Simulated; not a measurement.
## Single-point calculation of C3H4N2

The run: single-point calculation of C3H4N2. Method and program: RKS B2PLYP/def2-TZVPP.

The geometry comes from this level: PBE0-D4/def2-TZVP.

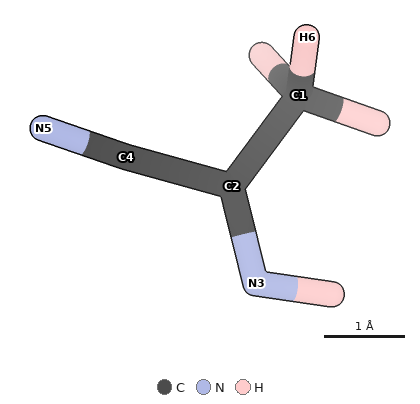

Figure 1. The structure (stick view, seen at a tilt; atoms are numbered from 1 in the order of the input). Bond lengths as drawn: C–C 1.45 to 1.50 Å, C–H 1.09 Å, C–N 1.15 to 1.27 Å and H–N 1.02 Å.

## Key numbers

| quantity | value |
| --- | --- |
| outcome | converged |
| total energy | −6152.4273 eV |
| mean-field energy | −6144.6229 eV |
| SCF solution under orbital rotations | stable |
| hardware | 2 threads of AMD EPYC, 23 GiB of memory available, shared host |
| wall time | 17 s (CPU time 33 s) |
| peak memory | 1.2 GiB |

## Input file
```yaml
crystal:
  periodic: [false, false, false]
  atoms:
    - {symbol: C, position_ang: [-0.156473, -0.881991, -0.463808]}
    - {symbol: C, position_ang: [0.154653, 0.346663, 0.333337]}
    - {symbol: N, position_ang: [0.731659, 0.427330, 1.456757]}
    - {symbol: C, position_ang: [-0.270985, 1.589194, -0.284148]}
    - {symbol: N, position_ang: [-0.632984, 2.535409, -0.828132]}
    - {symbol: H, position_ang: [0.319201, -0.825690, -1.446187]}
    - {symbol: H, position_ang: [0.192950, -1.774075, 0.056446]}
    - {symbol: H, position_ang: [-1.233483, -0.959722, -0.632871]}
    - {symbol: H, position_ang: [0.983963, -0.503418, 1.791505]}
basis:
  gaussian: {orbitals: def2-TZVPP}
hamiltonian: {xc: {name: B2PLYP}}
accuracy: high
```

Run as:
```bash
dft run in.yaml --threads 2 --pin off --events-out ev --progress --plain --max-ram 4352MiB
```

## Output
```
Functional definition: B2PLYP
  name "B2PLYP"
  cite "Grimme, J. Chem. Phys. 124, 034108 (2006) doi:10.1063/1.2148954"
  cite "Becke, Phys. Rev. A 38, 3098 (1988) doi:10.1103/PhysRevA.38.3098"
  cite "Lee, Yang & Parr, Phys. Rev. B 37, 785 (1988) doi:10.1103/PhysRevB.37.785"
  parameter a = 0.53
  parameter c = 0.27
  exchange = (1 - a)*b88_x + a*exact_x
  correlation = (1 - c)*lyp_c + c*(mp2_os + mp2_ss)
3675 factors; integrals over basis functions are off by at most 1.7e-8 eV
mean field evaluation 1: about -6138.8916 eV, gradient 5.2e1 eV
mean field evaluation 2: about -6139.0588 eV, gradient 5.2e1 eV
mean field evaluation 4: about -6144.2208 eV, gradient 1.4e1 eV
mean field evaluation 8: about -6144.6201 eV, gradient 2.4e-1 eV
mean field evaluation 16: about -6144.6229 eV, gradient 1.9e-4 eV
mean field -6144.62287257 eV, -225.8107255918 hartree, gradient 5.5e-8 eV, S^2 0.000000; 0 other end points of the search recorded, 0 dependent functions left out
5 core orbitals not correlated: weight in the atoms' cores, before any rotation towards them, 1.000 or more for the frozen orbitals, at most 0.000 for the correlated occupied ones
reference -6144.62289837 eV, -225.8107265401 hartree; 13, 13 occupied and 193, 193 virtual orbitals, 3675 factors
second order -28.90520368 eV of doubles, -0.00000000 eV of singles
Total energy: -6152.42730336 eV, -226.0975331336 hartree
```
